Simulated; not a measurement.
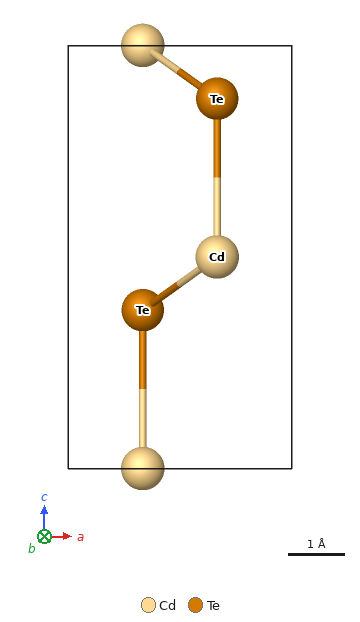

**Figure 1.** The structure as given in the input (ball-and-stick view of the cell of the calculation, along the b axis).

Run report: CdTe, geometry relaxation

CdTe (P6₃mc, 4 atoms in the cell), computed with DFT r2SCAN, scalar-relativistic, plane waves, PAW, no spin polarisation.

The structure derives from a Materials Project entry.

**Input file**
```yaml
crystal:
  lattice:
    - [4.6332671542, 0.0, 0.0]
    - [-2.3166335771, 4.012527058, 0.0]
    - [0.0, 0.0, 7.60243218]
  atoms:
    - { symbol: Cd, position: [0.33333333, 0.66666667, 0.00036456] }
    - { symbol: Cd, position: [0.66666667, 0.33333333, 0.50036456] }
    - { symbol: Te, position: [0.33333333, 0.66666667, 0.37463544] }
    - { symbol: Te, position: [0.66666667, 0.33333333, 0.87463544] }
basis:
  ecutwfc: 500
kpoints:
  mp_grid: { grid: [6, 6, 4] }
hamiltonian:
  xc: r2scan
scf:
  occupations: { method: gaussian, width: 0.02 }
output:
  forces: true
  stress: true
  eigenvalues: true
relax:
  adjacent_minimum: "off"
  f_tol: 0.005
  max_steps: 80
  cell: { stress_tol: 0.05 }
```

Run on 1 thread of Intel Xeon @ 2.50GHz (Skylake/Cascade Lake), 64 GiB of memory available, shared host.

Launched with:
```bash
dft run input.yaml --threads 1 --pin off --max-ram 2560MiB --backend cpu --events-out ev --progress --plain --runs-dir out
```

**The program's output**
```
Engine: dft, x86_64-unknown-linux-gnu
Pseudopotentials: kind: paw
Pseudopotential: Cd, paw, valence charge 20, recommended cutoff 500 eV (meta_gga), Cd.paw
Pseudopotential: Te, paw, valence charge 16, recommended cutoff 500 eV (meta_gga), Te.paw
Functional definition: r2SCAN
  parameter k0 = 0.174
  parameter k1 = 0.065
  parameter a1 = 4.9479
  exchange = r2scan_x(k0 = k0, k1 = k1, a1 = a1)
  correlation = r2scan_c
Crystal: 4 atoms, lattice volume = 141.338 Å³
Basis set: ecut = 500 eV, 3633 PW (Γ), exchange–correlation on 144×144×240 points (64 copies of the dense FFT grid, shifted against one another)
Bands: 44, of which v1, the nominal top of the filled ones, is band 36 counted from 1 (35 counted from 0)
Symmetry: 12 space group operations
Space group: P63mc (ITA 186), of the structure as read, at distance tolerance 5.2e-5 Å
k-points: 21 of 144 (time reversal used)
Non-local potential: Cd, projectors of the file, l = 0: 3, l = 1: 2, l = 2: 2, l = 3: 1
Non-local potential: Te, projectors of the file, l = 0: 2, l = 1: 2, l = 2: 2, l = 3: 2
PAW form: soft (Blöchl's): semilocal exchange-correlation on the pseudo side does not see the compensation charge
PAW frozen core: Cd, regenerated for the run's functional (the file was generated under x = pbe(κ = 0.804, μ = 0.2195149727645171), c = pbe(β = 0.06672455060314922))
PAW frozen core: Te, regenerated for the run's functional (the file was generated under x = pbe(κ = 0.804, μ = 0.2195149727645171), c = pbe(β = 0.06672455060314922))
PAW one-centre angular grid: Cd, 590 points (default); XC on 160 Gauss nodes
PAW one-centre angular grid: Te, 590 points (default); XC on 160 Gauss nodes
Initial density: superposition of atomic densities (neutral atoms: chi_scale 0, normalization atom), corrected by the library's trained network
Initial wavefunctions: pseudopotential atomic-orbital guess
Functional: x = r2scan, c = r2scan; τ floored in thin density (d = 2e-4 eV/Å³)
SCF iter   1: F=—  HF=-30528.252624 eV  |F-HF|=—  |Δ(HF+E_count)|=         —  Δρ=4.45e-3  dr2=1.68e-2  dr2_τ=2.15e-2  ethr=1.77e-3  ⟨swp⟩=7.7  Hψ=3816  notcnv=0  defer=2
preconditioner: auto → Resta (q_TF=auto, 2.438 Å⁻¹)  ε∞=3.5  [insulator: Δε(μ)=1.158 eV  Ē_g=11.913 eV  σ=0.020 eV  W_gap=1.00  n_scr=34 (ndim 8)  ℏωp=18.7 eV  f_vac=0.199  D(μ)=0.00/eV (n_scr^D=0)  ε∞_Penn≈3.5]
SCF iter   2: F=—  HF=-30528.264006 eV  |F-HF|=—  |Δ(HF+E_count)|=   1.14e-2  Δρ=2.40e-3  dr2=3.97e-3  dr2_τ=7.53e-4  ethr=2.34e-5  ⟨swp⟩=2.7  Hψ=1625  notcnv=0  defer=58
SCF iter   3: F=—  HF=-30528.266139 eV  |F-HF|=—  |Δ(HF+E_count)|=   2.13e-3  Δρ=6.05e-4  dr2=5.13e-4  dr2_τ=1.38e-5  ethr=5.51e-6  ⟨swp⟩=2.4  Hψ=1549  notcnv=0  defer=58
SCF iter   4: F=—  HF=-30528.266371 eV  |F-HF|=—  |Δ(HF+E_count)|=   2.32e-4  Δρ=1.30e-4  dr2=4.32e-5  dr2_τ=1.75e-6  ethr=7.13e-7  ⟨swp⟩=2.0  Hψ=1254  notcnv=0  defer=58
SCF iter   5: F=—  HF=-30528.266341 eV  |F-HF|=—  |Δ(HF+E_count)|=   3.01e-5  Δρ=5.49e-5  dr2=5.26e-6  dr2_τ=1.68e-7  ethr=6.00e-8  ⟨swp⟩=2.0  Hψ=1454  notcnv=0  defer=58
SCF iter   6: F=—  HF=-30528.266345 eV  |F-HF|=—  |Δ(HF+E_count)|=   4.05e-6  Δρ=1.11e-5  dr2=2.83e-7  dr2_τ=4.48e-9  ethr=7.31e-9  ⟨swp⟩=2.0  Hψ=1244  notcnv=0  defer=58
SCF iter   7: F=-30528.266345 eV  HF=-30528.266345 eV  |F-HF|=4.50e-9  |Δ(HF+E_count)|=   2.81e-7  Δρ=2.88e-6  dr2=1.43e-8  dr2_τ=2.95e-10  ethr=1.39e-10  ⟨swp⟩=10.2  Hψ=4052  notcnv=0
SCF 1 converged in 7 iterations: F = -30528.266345 eV  dr2 = 1.43e-8
  greatest PAW one-centre occupation: 1.001 electrons in one spin orbital (limit 2), on the Cd atom at site 1 (counted from 0), in its partial waves of l = 1
relax step   1: F+E_penalty+E_count = -30528.26634528 eV  Δ(F+E_penalty+E_count) = +0.000e0 eV  max|allowed force component| = 1.412e-4 eV/Å  Δτ_max = 0.0000 Å  P = -0.055 GPa  Ω = 141.338 Å³  (7 SCF iters, dr2 threshold 1.00e-7 eV, accepted)
Crystal: 4 atoms, lattice volume = 141.031 Å³
Initial density: handed on by an earlier stage of this run
Initial wavefunctions: those handed on with the density
iter 1 solved again at ethr=2.50e-8 eV; its pass at ethr=3.10e-3 eV (dr2=1.80e-5 eV) is discarded
SCF iter   1: F=—  HF=-30528.266073 eV  |F-HF|=—  |Δ(HF+E_count)|=         —  Δρ=1.12e-4  dr2=1.76e-5  dr2_τ=4.12e-4  ethr=2.50e-8  ⟨swp⟩=3.0  Hψ=4477  notcnv=0
preconditioner: auto → Resta (q_TF=auto, 2.439 Å⁻¹)  ε∞=3.5  [insulator: Δε(μ)=1.208 eV  Ē_g=11.882 eV  σ=0.020 eV  W_gap=1.00  n_scr=34 (ndim 8)  ℏωp=18.8 eV  f_vac=0.194  D(μ)=0.00/eV (n_scr^D=0)  ε∞_Penn≈3.5]
SCF iter   2: F=—  HF=-30528.266536 eV  |F-HF|=—  |Δ(HF+E_count)|=   4.63e-4  Δρ=4.85e-5  dr2=3.77e-6  dr2_τ=2.99e-7  ethr=2.44e-8  ⟨swp⟩=2.7  Hψ=1725  notcnv=0
SCF iter   3: F=—  HF=-30528.266446 eV  |F-HF|=—  |Δ(HF+E_count)|=   8.97e-5  Δρ=2.91e-5  dr2=1.56e-6  dr2_τ=4.68e-8  ethr=5.23e-9  ⟨swp⟩=2.0  Hψ=1632  notcnv=0
SCF iter   4: F=—  HF=-30528.266446 eV  |F-HF|=—  |Δ(HF+E_count)|=   2.07e-7  Δρ=7.14e-6  dr2=9.59e-8  dr2_τ=6.73e-9  ethr=2.17e-9  ⟨swp⟩=2.0  Hψ=1302  notcnv=0
SCF iter   5: F=-30528.266446 eV  HF=-30528.266446 eV  |F-HF|=5.81e-9  |Δ(HF+E_count)|=   1.73e-8  Δρ=3.26e-6  dr2=1.37e-8  dr2_τ=3.86e-10  ethr=2.40e-11  ⟨swp⟩=6.0  Hψ=3611  notcnv=0
SCF 2 converged in 5 iterations: F = -30528.266446 eV  dr2 = 1.37e-8
  greatest PAW one-centre occupation: 1.001 electrons in one spin orbital (limit 2), on the Cd atom at site 0 (counted from 0), in its partial waves of l = 1
relax step   2: F+E_penalty+E_count = -30528.26644623 eV  Δ(F+E_penalty+E_count) = -1.009e-4 eV  max|allowed force component| = 3.072e-4 eV/Å  Δτ_max = 0.0006 Å  P = +0.033 GPa  Ω = 141.031 Å³  energy of the carried Pulay correction = +6.895e-5 eV  (5 SCF iters, dr2 threshold 1.73e-8 eV, accepted)
Initial wavefunctions: pseudopotential atomic-orbital guess (no wavefunctions were taken with the density)
iter 1 solved again at ethr=2.39e-7 eV; its pass at ethr=3.10e-3 eV (dr2=1.72e-4 eV) is discarded
SCF iter   1: F=—  HF=-30528.266435 eV  |F-HF|=—  |Δ(HF+E_count)|=         —  Δρ=4.51e-6  dr2=1.22e-8  dr2_τ=2.16e-8  ethr=2.39e-7  ⟨swp⟩=3.7  Hψ=6217  notcnv=0
eigensolver tolerance schedule: the retry pair's looser diagonalisation over-reported the residual by 14071.65 of it (diagonalisation noise at an unbounded share of the residual, at the tolerance the schedule requests for it); recorded, not acted on — ethr = c·dr2/N_el stays at c = 1.0e-1
preconditioner: auto → Resta (q_TF=auto, 2.439 Å⁻¹)  ε∞=3.5  [insulator: Δε(μ)=1.214 eV  Ē_g=11.881 eV  σ=0.020 eV  W_gap=1.00  n_scr=34 (ndim 8)  ℏωp=18.8 eV  f_vac=0.195  D(μ)=0.00/eV (n_scr^D=0)  ε∞_Penn≈3.5]
SCF iter   2: F=—  HF=-30528.266380 eV  |F-HF|=—  |Δ(HF+E_count)|=   5.47e-5  Δρ=2.90e-6  dr2=7.56e-9  dr2_τ=8.47e-10  ethr=1.70e-11  ⟨swp⟩=4.0  Hψ=2184  notcnv=0
SCF iter   3: F=—  HF=-30528.266380 eV  |F-HF|=—  |Δ(HF+E_count)|=   4.11e-9  Δρ=1.44e-6  dr2=1.91e-9  dr2_τ=2.38e-10  ethr=1.05e-11  ⟨swp⟩=2.0  Hψ=1680  notcnv=0
SCF iter   4: F=—  HF=-30528.266380 eV  |F-HF|=—  |Δ(HF+E_count)|=  4.44e-10  Δρ=4.29e-7  dr2=2.19e-10  dr2_τ=1.82e-11  ethr=2.65e-12  ⟨swp⟩=2.0  Hψ=1512  notcnv=0
SCF iter   5: F=-30528.266380 eV  HF=-30528.266380 eV  |F-HF|=2.18e-11  |Δ(HF+E_count)|=  3.64e-12  Δρ=9.27e-8  dr2=2.28e-11  dr2_τ=2.83e-13  ethr=1.00e-12  ⟨swp⟩=4.0  Hψ=3155  notcnv=0
SCF 3 converged in 5 iterations: F = -30528.266380 eV  dr2 = 2.28e-11
relax step   3: F+E_penalty+E_count = -30528.26638039 eV  Δ(F+E_penalty+E_count) = +6.584e-5 eV  max|allowed force component| = 3.166e-4 eV/Å  Δτ_max = 0.0000 Å  P = +0.033 GPa  Ω = 141.031 Å³  stress off target by 3.54e-2 GPa  SCF on the basis re-selected at this cell (its energy is not comparable with the rows above)  (5 SCF iters)
```

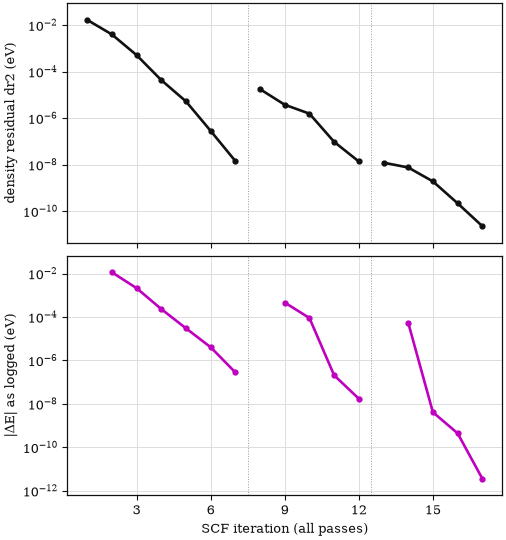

**Figure 2.** Convergence of the self-consistent field: density residual dr2 and size of the energy change against the SCF iteration. The dotted lines part the SCF passes of the relaxation: geometry steps, rejected trials and re-solves on a re-selected basis. The passes take 7, 5 and 5 iterations.

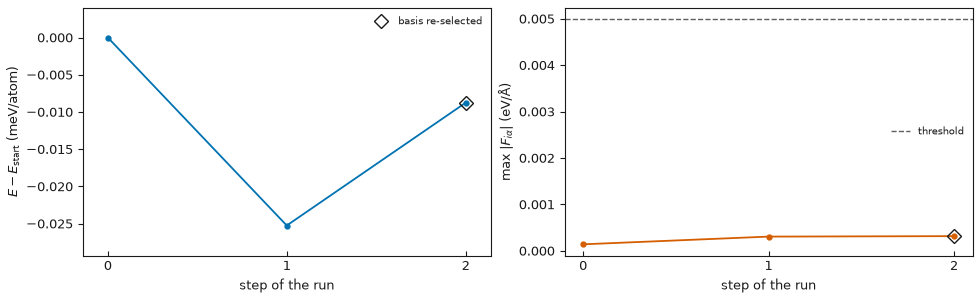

**Figure 3.** Progress of the relaxation, step by step (the first geometry is step 0 here and step 1 in the log). Over 1 geometry step the energy falls by next to nothing (0.0 meV per atom). Largest force component: 0.00014 eV/Å at the start, 0.00032 eV/Å at the end. The pressure goes from −0.05 to 0.03 GPa. The atoms keep their places relative to the cell (all moves are under 0.005 Å). The volume changes by −0.2 %, with a = b 4.633 → 4.631 Å (0.0 %), c 7.602 → 7.592 Å (−0.1 %). The space group stays P6_3mc (No. 186). A last SCF at the same geometry on a re-selected plane-wave basis shifts the energy by +0.0 meV per atom. (Atoms are counted from 1 in the order of the input.)

```
basis re-selected at this cell: Δ(F+E_penalty+E_count) = +6.584e-5 eV, ΔP = -0.000 GPa vs the last step (what re-selecting the basis moved, of the pressure what is left beyond the Pulay correction that the steps carried, after the strain that the cell walked since its last selection, with what the two solves' SCF thresholds leave and, on support functions, any second-order correction that the steps lacked; it is no measure of the basis error at this ecutwfc). This SCF's stress stands 3.54e-2 GPa from its target on what of the cell is left free (relax.cell.stress_tol is 5.00e-2 GPa) and its largest allowed force component is 3.17e-4 eV/Å (relax.f_tol is 5.00e-3 eV/Å): within both
SCF converged after 5 iterations
Free energy (F): -30528.266380 eV
Harris-Foulkes:  -30528.266380 eV  (|F-HF|=2.18e-11)
Internal energy: -30528.266380 eV  (E = F + TS)
E sigma→0 (E₀):  -30528.266380 eV
Fermi energy:    7.340171 eV
--- Per-component energies (eV) ---
  E_band       = -1683.426933
  E_kinetic    = 1370.555232
  E_local      = -11019.245590  (includes V_loc(G=0)·N_el)
  E_nonlocal   = -551.296114
  E_hartree    = 5544.875175
  E_xc         = -566.435511
  E_vxc        = -714.528736  (∫ρ·V_xc dr)
  E_paw        = -17586.084975  (= ΣΔE_a)
  E_vpaw       = -1907.094229  (= ΣTr[D̂ρ^β])
  E_aug_tail   = -0.000065  (compensation charges beyond the density's cutoff)
  E_vtau       = 48.432509  (kinetic-family band-sum trace: ∫τ·v_τ [+ j·A + Jᵃ·Aᵃ] dr)
  E_ewald      = -7720.074702
  E_core_change = -0.559830  (= ΣΔE_core)
  E_smearing   = -0.000000  (= −TS)
  E_closure    = -0.000000  (closes the sum)
  Σ components = -30528.266380   (vs F -30528.266380, Δ=0.00e0)
--- Forces (eV/Å), atoms counted from 1 ---
  atom   1  Cd     0.00000000    -0.00000000    -0.00031665
  atom   2  Cd     0.00000000     0.00000000    -0.00031665
  atom   3  Te    -0.00000000    -0.00000000     0.00031658
  atom   4  Te    -0.00000000     0.00000000     0.00031658
  max |Σ_I F_I| component: 1.33e-7 eV/Å
--- Stress (GPa, compression-positive) ---
        0.031963       0.000000      -0.000000
        0.000000       0.031963       0.000000
       -0.000000      -0.000000       0.035396
  P = ⅓ Tr σ = 0.0331 GPa (0.331 kbar)
--- Band table (eV; the first three rows and the last of 21) ---
  k-point 0: bands = ["-98.1486", "-98.1486", "-58.3011", "-58.3010", "-58.3010", "-58.3010", "-58.3009", "-58.3009", "-29.9688", "-29.9687", "-29.9664", "-29.9664", "-29.9664", "-29.9664", "-29.9570", "-29.9570", "-29.9567", "-29.9567", "-4.6010", "-4.2266", "-1.7609", "-1.7550", "-1.7550", "-1.7089", "-1.7089", "-1.5260", "-1.5260", "-1.4970", "-1.4970", "-1.1584", "2.4332", "5.9755", "5.9755", "6.6675", "6.7332", "6.7332", "7.9469", "8.7667", "11.7270", "11.7270", "11.9591", "12.9114", "12.9114", "14.4053"]
  k-point 1: bands = ["-98.1486", "-98.1486", "-58.3011", "-58.3010", "-58.3010", "-58.3010", "-58.3010", "-58.3010", "-29.9688", "-29.9687", "-29.9664", "-29.9664", "-29.9664", "-29.9664", "-29.9570", "-29.9570", "-29.9567", "-29.9567", "-4.5440", "-4.2781", "-1.7493", "-1.7493", "-1.7168", "-1.7168", "-1.7166", "-1.5209", "-1.5209", "-1.5003", "-1.5003", "-1.3138", "2.9185", "5.5604", "6.0753", "6.0753", "6.6092", "6.6092", "8.8305", "8.8930", "11.7120", "11.8362", "11.8362", "12.6400", "12.6400", "13.8118"]
  k-point 2: bands = ["-98.1486", "-98.1486", "-58.3010", "-58.3010", "-58.3010", "-58.3010", "-58.3010", "-58.3010", "-29.9687", "-29.9687", "-29.9664", "-29.9664", "-29.9664", "-29.9664", "-29.9568", "-29.9568", "-29.9568", "-29.9568", "-4.4083", "-4.4083", "-1.7342", "-1.7342", "-1.7342", "-1.7342", "-1.5652", "-1.5652", "-1.5097", "-1.5097", "-1.5097", "-1.5097", "4.0937", "4.0937", "6.3303", "6.3303", "6.3303", "6.3303", "9.1539", "9.1539", "12.1682", "12.1682", "12.1682", "12.1682", "12.3663", "12.3663"]
  k-point 20: bands = ["-98.1486", "-98.1486", "-58.3010", "-58.3010", "-58.3010", "-58.3010", "-58.3010", "-58.3010", "-29.9685", "-29.9685", "-29.9664", "-29.9664", "-29.9663", "-29.9663", "-29.9567", "-29.9567", "-29.9567", "-29.9567", "-4.1370", "-4.1370", "-1.6611", "-1.6611", "-1.6561", "-1.6561", "-1.5267", "-1.5267", "-1.5228", "-1.5228", "-1.0104", "-1.0104", "2.5976", "2.5976", "4.3467", "4.3467", "5.6148", "5.6148", "10.0146", "10.0146", "12.0749", "12.0749", "12.7419", "12.7419", "14.6531", "14.6531"]
--- Relaxed structure (2 steps of the walk, 2 accepted, 1 SCFs on fresh bases) ---
  F+E_penalty+E_count = -30528.26638039 eV   max|allowed force component| = 3.166e-4 eV/Å   (the final SCF, on the basis selected at the relaxed cell)
  cell:  # Å, volume = 141.0307 Å³
    - [4.631435531640551, 3.3891825020632486e-20, 1.5240008551543994e-19]
    - [-2.3157177658202754, 4.010940826390605, -7.620004275771878e-20]
    - [2.5006356763074405e-19, 7.4956473991442335e-34, 7.5919233381510836]
  atoms:
    - { symbol: Cd, position: [0.3333333333333333, 0.6666666666666666, 0.0002793504670462725] }
    - { symbol: Cd, position: [0.6666666666666666, 0.3333333333333333, 0.5002793504670462] }
    - { symbol: Te, position: [0.3333333333333333, 0.6666666666666666, 0.3747206495329537] }
    - { symbol: Te, position: [0.6666666666666666, 0.3333333333333333, 0.8747206495329538] }
```

**Trajectory as extended XYZ (Å, eV, eV/Å), 3 frames, from step=1 to step=3**
```
4
Lattice="4.6333 0.0000 0.0000 -2.3166 4.0125 0.0000 0.0000 0.0000 7.6024" Properties=species:S:1:pos:R:3:forces:R:3 step=1 energy=-30528.26635 pressure_GPa=-0.05
Cd    0.0000    2.6750    0.0028    0.0000   0.0000   0.0001
Cd    2.3166    1.3375    3.8040    0.0000   0.0000   0.0001
Te    0.0000    2.6750    2.8481    0.0000   0.0000  -0.0001
Te    2.3166    1.3375    6.6494    0.0000   0.0000  -0.0001
4
Lattice="4.6314 0.0000 0.0000 -2.3157 4.0109 0.0000 0.0000 0.0000 7.5919" Properties=species:S:1:pos:R:3:forces:R:3 step=2 energy=-30528.26645 pressure_GPa=0.03
Cd    0.0000    2.6740    0.0021    0.0000   0.0000  -0.0003
Cd    2.3157    1.3370    3.7981    0.0000   0.0000  -0.0003
Te    0.0000    2.6740    2.8449    0.0000   0.0000   0.0003
Te    2.3157    1.3370    6.6408    0.0000   0.0000   0.0003
4
Lattice="4.6314 0.0000 0.0000 -2.3157 4.0109 0.0000 0.0000 0.0000 7.5919" Properties=species:S:1:pos:R:3:forces:R:3 step=3 energy=-30528.26638 pressure_GPa=0.03
Cd    0.0000    2.6740    0.0021    0.0000   0.0000  -0.0003
Cd    2.3157    1.3370    3.7981    0.0000   0.0000  -0.0003
Te    0.0000    2.6740    2.8449    0.0000   0.0000   0.0003
Te    2.3157    1.3370    6.6408    0.0000   0.0000   0.0003
```

**Summary**

```csv
quantity,value
outcome,converged
space group (tolerance 0.01 Å),P6₃mc (186)
electrons treated,72
free energy,−30528.2664 eV
Fermi energy,7.340 eV
gap on the k-point mesh,1.21 eV
pressure,0.03 GPa
final volume,141.03 Å³
largest force (length of the vector) at the end,under 0.001 eV/Å
final cell,"a = 4.631 Å, b = 4.631 Å, c = 7.592 Å, α = 90.00°, β = 90.00°, γ = 120.00°"
wall time,62 s
peak memory,0.76 GiB
```
